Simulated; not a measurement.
# Phonons of K

K, cubic, space group Im3̄m (No. 229), with a = 5.213 Å. The plot shows phonons computed with PBEsol by density-functional perturbation theory on 4 × 4 × 4 wavevectors (a plane-wave cutoff of 420 eV and 16 × 16 × 16 k-points), at the computed lattice constants. The density of states beside it is slightly smoothed.

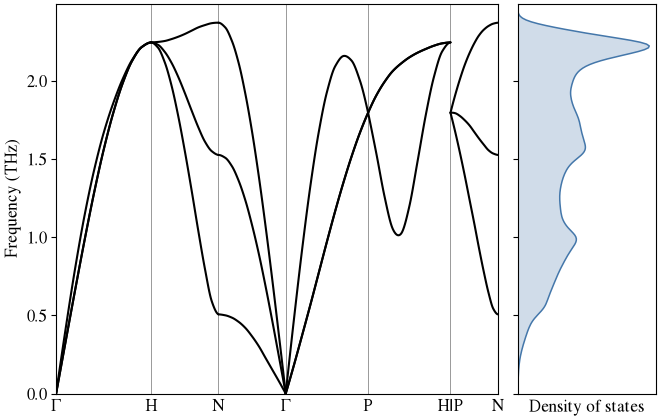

## Read from the plot

1. Which of the acoustic branches coincide along a line from Γ?
2. What is the highest frequency on the path, in THz and in meV?
3. How many atoms does the primitive cell hold, judging by the number of branches?
4. What do the slopes of the acoustic branches at Γ tell?

## Answers

1. Along Γ–P, for example, the two lowest branches coincide: they are the transverse acoustic pair, which reaches 1.80 THz at P.
2. 2.37 THz, which is 9.8 meV.
3. One: there are 3 branches, three for each atom.
4. The slopes of the acoustic branches next to Γ give speeds of sound towards H of 1.7 km/s for the two transverse waves and 2.2 km/s for the longitudinal one.

The run (DFPT phonons, PBEsol, K, 1 atom, k-mesh 16×16×16, cutoff 420 eV, q-mesh 4×4×4) took 2.7 min on 4 threads of Arm Neoverse V2, shared host.
